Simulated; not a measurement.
# Where Co_B puts its levels in the gap of BP (F-43m), part 2 of 2

Aim: at which Fermi levels does Co_B in BP (F-43m) change its charge? The model is a cell of 54 host atoms with 1 B taken out and 1 Co put in.

Place-levels on r2SCAN runs: charge-transition levels and formation energies with image-charge correction and potential alignment at the atomic sites; PAW set soft_1.

So far: Set-up; Charge states.

### Step 3. Levels against the band edges, r2SCAN

A charged cell interacts with its images and the background, and its potential has another zero than the host's. place-levels removes the first by a point-charge model, screened by the static dielectric constant since the ions have relaxed around the charge, and the second by comparing potentials at atoms far from the defect.

The host is a run of the defect-free crystal in the same cutoffs, grids and k-points, so that basis and sampling errors cancel in part in the differences. The host is run in a cell of 2 atoms on a matching mesh. Its band edges are searched through the zone by a band path, so the gap is smaller than, or equal to, that on the mesh. Chemical potentials are energies per atom of B (alpha-rhombohedral (B12)) and Co (hcp), run with the same functional and cutoff.

levels.point.yaml

```yaml
host:
  run: host.point.run
states: [qm2.point.run, qm2_M2.point.run, qm1_M3.point.run, q0.point.run, q0_M4.point.run, q0_M2.point.run, qp1_M1.point.run, qp1_M5.point.run, qp1_M3.point.run]
geometry_from:
  qm2.point.run: qm2.relax.run
  qm2_M2.point.run: qm2_M2.relax.run
  qm1_M3.point.run: qm1_M3.relax.run
  q0.point.run: q0.relax.run
  q0_M4.point.run: q0_M4.relax.run
  q0_M2.point.run: q0_M2.relax.run
  qp1_M1.point.run: qp1_M1.relax.run
  qp1_M5.point.run: qp1_M5.relax.run
  qp1_M3.point.run: qp1_M3.relax.run
  host.point.run: host.relax.run
chemical_potentials:
  B:
    energy: -156.554104
    dataset: <sha256 of the dataset>
  Co:
    energy: -5131.524454
    dataset: <sha256 of the dataset>
epsilon: 9.31
static_epsilon: 9.42
vertical:
  - { from: qm2.point.run, to: qm2.point_neutral.run }
  - { from: qm2_M2.point.run, to: qm2_M2.point_neutral.run }
  - { from: qm1_M3.point.run, to: qm1_M3.point_neutral.run }
  - { from: qp1_M1.point.run, to: qp1_M1.point_neutral.run }
  - { from: qp1_M5.point.run, to: qp1_M5.point_neutral.run }
  - { from: qp1_M3.point.run, to: qp1_M3.point_neutral.run }
```

The run is started by

```sh
$ dft place-levels levels.point.yaml -- --threads 4 --pin off --max-ram 7536MiB
```

The program printed:

```text
[... repeated set-up lines and file paths are left out, and long positions are rounded to six places ...]
(+1/0) 0.336 eV above the valence edge, 1.071 eV under the conduction edge
(0/-1) 0.977 eV above the valence edge, 0.430 eV under the conduction edge
(-1/-2) 1.407 eV above the valence edge (+2.036 eV without the band-filling correction), 0.000 eV under the conduction edge
formation energy of charge +1: +2.347 eV with the Fermi level at the valence edge
formation energy of charge 0: +2.683 eV with the Fermi level at the valence edge
formation energy of charge -1: +3.660 eV with the Fermi level at the valence edge
formation energy of charge -2: +5.067 eV with the Fermi level at the valence edge
vertical -2 to 0: no energy, since no alignment is typed
  the change from vertical[0].from (qm2.point.run) to vertical[0].to (qm2.point_neutral.run): by its potential at epsilon 9.31 it stands at 0.642 0.293 0.625, with an rms radius of about 2.1 Å (1.3 1.2 1.2 Å across the planes of the cell's vectors); [...]
vertical -2 to 0: no energy, since no alignment is typed
  the change from vertical[1].from (qm2_M2.point.run) to vertical[1].to (qm2_M2.point_neutral.run): by its spins about the atoms it stands at 0.659 0.325 0.658, with an rms radius of about 1.9 Å (1.1 1.1 1.1 Å across the planes of the cell's vectors); [...]
vertical -1 to 0: no energy, since no alignment is typed
  the change from vertical[2].from (qm1_M3.point.run) to vertical[2].to (qm1_M3.point_neutral.run): by its potential at epsilon 9.31 it stands at 0.626 0.292 0.626, with an rms radius of about 2.4 Å (1.4 1.4 1.4 Å across the planes of the cell's vectors); [...]
vertical +1 to 0: no energy, since no alignment is typed
  the change from vertical[3].from (qp1_M1.point.run) to vertical[3].to (qp1_M1.point_neutral.run): by its potential at epsilon 9.31 it stands at 0.624 0.290 0.624, with an rms radius of about 2.2 Å (1.2 1.2 1.2 Å across the planes of the cell's vectors); [...]
vertical +1 to 0: no energy, since no alignment is typed
  the change from vertical[4].from (qp1_M5.point.run) to vertical[4].to (qp1_M5.point_neutral.run): by its potential at epsilon 9.31 it stands at 0.676 0.343 0.674, with an rms radius of about 3.7 Å (2.2 2.2 2.0 Å across the planes of the cell's vectors); [...]
vertical +1 to 0: no energy, since no alignment is typed
  the change from vertical[5].from (qp1_M3.point.run) to vertical[5].to (qp1_M3.point_neutral.run): by its potential at epsilon 9.31 it stands at 0.627 0.654 0.705, with an rms radius of about 5.5 Å (2.5 3.5 3.4 Å across the planes of the cell's vectors); [...]
  edges by r2scan, gap 1.407 eV; the host is sampled to repeats of 19.25 Å
  the defect's cells are sampled to repeats of 19.25 Å, like sampling
  charge +1: -29732.4438 eV with its correction of +0.359 eV, at epsilon 9.42, aligned at sites: +0.1014 eV, mean over 19 atomic sites at or beyond 4.81 Å from the defect at [0.6667, 0.3333, 0.6667], with +0.000000 for the charge's moments and without [...]
  charge 0: +0.000 eV for its dipole among its images, +0.000 omitted
  charge -1: -29712.6715 eV with its correction of +0.041 eV, at epsilon 9.42, aligned at sites: +0.2167 eV, mean over 19 atomic sites at or beyond 4.81 Å from the defect at [0.6667, 0.3333, 0.6667], with +0.000000 for the charge's moments and without [...]
  charge -2: -29701.4062 eV with its correction of +0.517 eV, at epsilon 9.42, aligned at sites: +0.2567 eV, mean over 19 atomic sites at or beyond 4.81 Å from the defect at [0.6667, 0.3333, 0.6667], with +0.000000 for the charge's moments and without [...]
  charge +1: states[8] (qp1_M3.point.run) stands 1.029 eV higher, with a moment of 3.00 μB against 1.00
  charge +1: states[7] (qp1_M5.point.run) stands 2.232 eV higher, with a moment of 5.00 μB against 1.00
  charge 0: states[5] (q0_M2.point.run) stands 0.004 eV higher, with a moment of 2.00 μB against 0.00
  charge 0: states[4] (q0_M4.point.run) stands 1.175 eV higher, with a moment of 4.00 μB against 0.00
  charge -2: states[0] (qm2.point.run) stands 0.256 eV higher, with a moment of 0.00 μB against 2.00
  of states[6] (qp1_M1.point.run): its alignment with the host at atomic sites is doubtful: the mean over the far sites moves by -0.1218 eV from their farther parts to their nearer, more than 0.05 eV. [...]
  of states[2] (qm1_M3.point.run): it parts from the run at its places by a charge that spreads by about 1.4 Å along one vector (1.4 Å or more is wide), by its potential at epsilon 9.31, taken for that of held ions (one typed too small widens it), where the [...]
  of states[1] (qm2_M2.point.run): it parts from the run that its charge is read beside by 2 carriers, of which the mean alone is read, by the spins about the atoms: that is narrow, but one of them can be a band state's beside narrower ones, where a level is [...]
  of states[8] (qp1_M3.point.run): it parts from the run at its places by a charge that spreads by about 3.5 Å along one vector (1.4 Å or more is wide), by its potential at epsilon 9.31, taken for that of held ions (one typed too small widens it), where the [...]
  of states[7] (qp1_M5.point.run): it parts from the run at its places by a charge that spreads by about 2.2 Å along one vector (1.4 Å or more is wide), by its potential at epsilon 9.31, taken for that of held ions (one typed too small widens it), where the [...]
  of states[5] (q0_M2.point.run): band_overlap_at_count; stability_check_not_made; of the run under geometry_from: band_overlap_at_count
  of states[4] (q0_M4.point.run): its alignment with the host at atomic sites is doubtful: the mean over the far sites moves by +0.0810 eV from their farther parts to their nearer, more than 0.05 eV. [...]
  of states[0] (qm2.point.run): it parts from the run that its charge is read beside by 2 carriers, of which the mean alone is read, by its potential at epsilon 9.31, taken for that of held ions (one typed too small widens it): that is narrow, but one of them [...]
  of vertical[0].from (qm2.point.run): band_overlap_at_count; of the run under geometry_from: band_overlap_at_count; [...]
  of vertical[1].from (qm2_M2.point.run): stability_check_not_made; [...]
  of vertical[2].from (qm1_M3.point.run): stability_check_not_made; [...]
  of vertical[3].from (qp1_M1.point.run): stability_check_not_made
  of vertical[4].from (qp1_M5.point.run): its moments are held at its close (magnetization.spin_locking), by a field of 0.471 eV a Bohr magneton, and its energy and levels are of the state that this holds: a run that lets them go can end lower; [...]
  of vertical[5].from (qp1_M3.point.run): its moments are held at its close (magnetization.spin_locking), by a field of 0.610 eV a Bohr magneton, and its energy and levels are of the state that this holds: a run that lets them go can end lower; [...]
```

Wall time 0.96 s (4 threads of Arm Neoverse V1, shared host).

Levels between the charges placed, in eV above the valence top:

|  | gap (eV) | (+1/0) | (0/−1) | (−1/−2) |
| --- | --- | --- | --- | --- |
| r2SCAN | 1.41 | 0.34 | 0.98 | 1.41 |

Corrections by state:

| charge | moment (μB) | image terms and alignment (eV) | band filling (eV) | ε used | over the lowest of its charge, as the program ranks them, band filling apart (eV) |
| --- | --- | --- | --- | --- | --- |
| +1 | 1.0 | 0.359 | - | 9.42 | 0.000 |
| 0 | 0.0 | 0.000 | - | - | 0.000 |
| −1 | 3.0 | 0.041 | - | 9.42 | 0.000 |
| −2 | 2.0 | 0.517 | -0.629 | 9.42 | 0.000 |
| +1 | 3.0 | 0.311 | - | 9.42 | 1.029 |
| +1 | 5.0 | 0.329 | - | 9.42 | 2.232 |
| 0 | 2.0 | 0.000 | - | - | 0.004 |
| 0 | 4.0 | 0.000 | - | - | 1.175 |
| −2 | 0.0 | 0.532 | - | 9.42 | 0.256 |

The charged structures listed were also run neutral, and place-levels reads from each pair, by the potential or the spins, how wide the charge is by which they differ; that can be the carrier of either run.

| charge | rms radius (Å) | spread where it is widest against the cell (Å) | wide from (Å) | reading |
| --- | --- | --- | --- | --- |
| +1 | 2.2 | 1.24 | 1.36 | narrow |
| −1 | 2.4 | 1.39 | 1.36 | wide |
| −2 | 1.9 | 1.08 | 1.36 | narrow |

The neutral runs of these pairs need not share the spin of the lowest neutral state, and very wide values only mean spread over the cell.

From the program's caveats on the states, each cut to its opening words:

- charge +1 (1 μB): its alignment with the host at atomic sites is doubtful: the mean over the far sites moves by -0.1218 eV from their farther parts to their nearer, more than [...]
- charge +1 (1 μB), −1 (3 μB), −2 (2 μB), +1 (3 μB), +1 (5 μB), 0 (2 μB), 0 (4 μB): flagged: stability check not made
- charge −1 (3 μB): it parts from the run at its places by a charge that spreads by about 1.4 Å along one vector (1.4 Å or more is wide), by its potential at epsilon 9.31, taken [...]
- charge −1 (3 μB): its alignment with the host at atomic sites is doubtful: the mean over the far sites moves by +0.1394 eV from their farther parts to their nearer, more than [...]
- charge −2 (2 μB): it parts from the run that its charge is read beside by 2 carriers, of which the mean alone is read, by the spins about the atoms: that is narrow, but one of [...]
- charge −2 (2 μB): a band-filling correction moves a carrier to the host's band edge, which changes its energy by -0.629 eV
- charge −2 (2 μB): its alignment with the host at atomic sites is doubtful: the mean over the far sites moves by +0.2175 eV from their farther parts to their nearer, more than [...]
- charge +1 (3 μB): it parts from the run at its places by a charge that spreads by about 3.5 Å along one vector (1.4 Å or more is wide), by its potential at epsilon 9.31, taken [...]
- charge +1 (3 μB): its moments are held at its close (magnetization.spin_locking), by a field of 0.610 eV a Bohr magneton, and its energy and levels are of the state that this [...]
- charge +1 (3 μB), +1 (5 μB), 0 (2 μB), −2: filled levels lie above empty ones at the fixed electron count
- charge +1 (5 μB): it parts from the run at its places by a charge that spreads by about 2.2 Å along one vector (1.4 Å or more is wide), by its potential at epsilon 9.31, taken [...]
- charge +1 (5 μB): its alignment with the host at atomic sites is doubtful: the mean over the far sites moves by +0.0841 eV from their farther parts to their nearer, more than [...]
- charge +1 (5 μB): its moments are held at its close (magnetization.spin_locking), by a field of 0.471 eV a Bohr magneton, and its energy and levels are of the state that this [...]
- charge 0 (4 μB): its alignment with the host at atomic sites is doubtful: the mean over the far sites moves by +0.0810 eV from their farther parts to their nearer, more than [...]

The host's formation energy from the elements is -0.484 eV per atom; it sets how far the chemical potentials can move.

Limit set by the element alone; other compounds of these elements are not counted. Chemical potentials from the elements' reference states: B 0.00 eV, P -0.97 eV, Co 0.00 eV. Formation energies (B-rich), with the Fermi level at the valence top and at the conduction bottom (gap 1.41 eV):

| charge | at valence top (eV) | at conduction bottom (eV) | correction included (eV) |
| --- | --- | --- | --- |
| +1 | 2.35 | 3.75 | 0.36 |
| 0 | 2.68 | 2.68 | 0.00 |
| −1 | 3.66 | 2.25 | 0.04 |
| −2 | 5.07 | 2.25 | -0.11 |

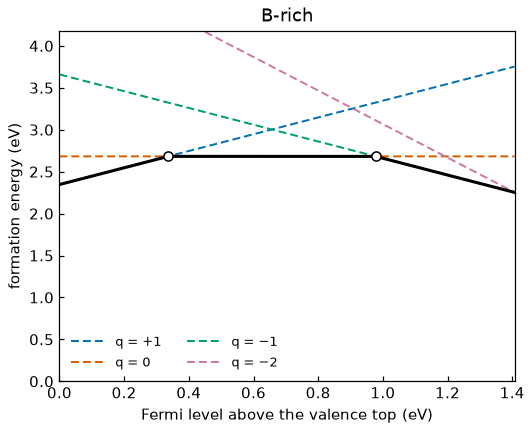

Formation energy against Fermi level; the thick line follows the lowest charge state and circles mark the transition levels.

Limit set by the element alone; other compounds of these elements are not counted. Chemical potentials from the elements' reference states: P 0.00 eV, B -0.97 eV, Co 0.00 eV. Formation energy by charge state (P-rich; gap 1.41 eV):

| charge | at valence top (eV) | at conduction bottom (eV) | correction included (eV) |
| --- | --- | --- | --- |
| +1 | 1.38 | 2.79 | 0.36 |
| 0 | 1.71 | 1.71 | 0.00 |
| −1 | 2.69 | 1.28 | 0.04 |
| −2 | 4.10 | 1.28 | -0.11 |

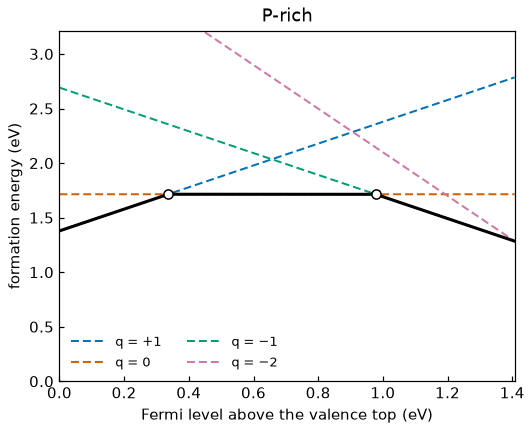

Formation energy against Fermi level; the thick line follows the lowest charge state and circles mark the transition levels.

The charge transition levels (eV, zero at the valence-band top of the host):

|  | conduction bottom | valence top |
| --- | --- | --- |
| Co_B | 1.41 | 0.00 |

|  | level | energy (eV) |
| --- | --- | --- |
| Co_B | (+1/0) | 0.34 |
| Co_B | (0/−1) | 0.98 |
| Co_B | (−1/−2) | 1.41 |

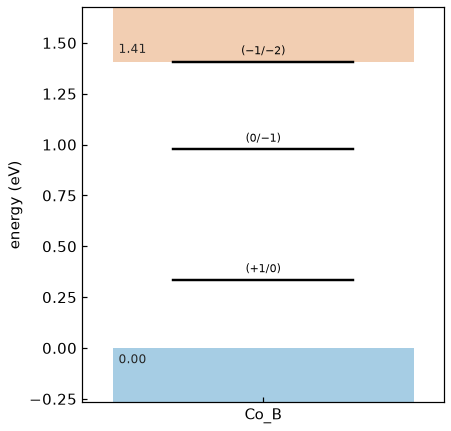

Charge transition levels. Shaded: valence and conduction bands.

### Step 4. Outcome

* gap of the host: 1.41 eV (r2SCAN)
* level (plus 1/0): 0.34 eV above the valence top
* level (0/minus 1): 0.98 eV above the valence top
* level (minus 1/minus 2): 1.41 eV above the valence top, at the conduction bottom (2.04 eV above the valence top without the band-filling term)
* lowest of the charges placed, just above the valence top (0.02 eV): +1
* lowest of the charges placed, just below the conduction bottom (0.02 eV): −1
* lowest formation energy at mid-gap of the charges run, B-rich: 2.68 eV
* lowest formation energy at mid-gap of the charges run, P-rich: 1.71 eV

**Reading.** Of the charges placed (−2, −1, 0 and +1), the lowest changes at 0.34 eV (+1/0) and 0.98 eV (0/−1) above the valence top, in a gap of 1.41 eV. (+1/0) lies nearer to a band edge than the share of the finite-size correction in it (0.36 eV), and that correction holds for a localised charge alone. Charges above +1 were not placed, so these runs say nothing of levels that involve them. States placed: +1 at 1 μB, 3 μB and 5 μB; 0 at 0 μB, 2 μB and 4 μB; −1 at 3 μB; −2 at 2 μB and 0 μB. Other spin states or structures, where not listed, weren't placed. The program finds carriers beyond a band edge of the host and adds a band-filling term at charge −2 (-0.63 eV); steps to such a charge show no bound level, and a defect level inside a band would be read the same way. Co is taken at its element; compounds, which aren't counted here, bound the chemical potentials and would shift these formation energies. The program doubts the alignment of potentials for at least one state, a sign that the cell is small. Keep in mind: r2SCAN makes the gap too small and tends to spread out bound carriers.

[Logs are printed without paths, hosts, clocks, repeated set-up lines and the standing remarks that a program may print on its own settings, such as how far it seeks lower states.]

[Hosts, paths, dates, database ids (printed as entryN), source tags and the programs' standing remarks are cut or masked in the printed files.]

[Where a table of states has a column of steps, it counts the stored structures, which are thinned; the runs took as many ionic steps or more.]

[A defect's name tells the site on which it was built; relaxed atoms can leave that site.]

[For some hosts the program warned that the k-mesh of the response run may be too coarse for force constants and the static dielectric constant; such warnings are not shown here.]
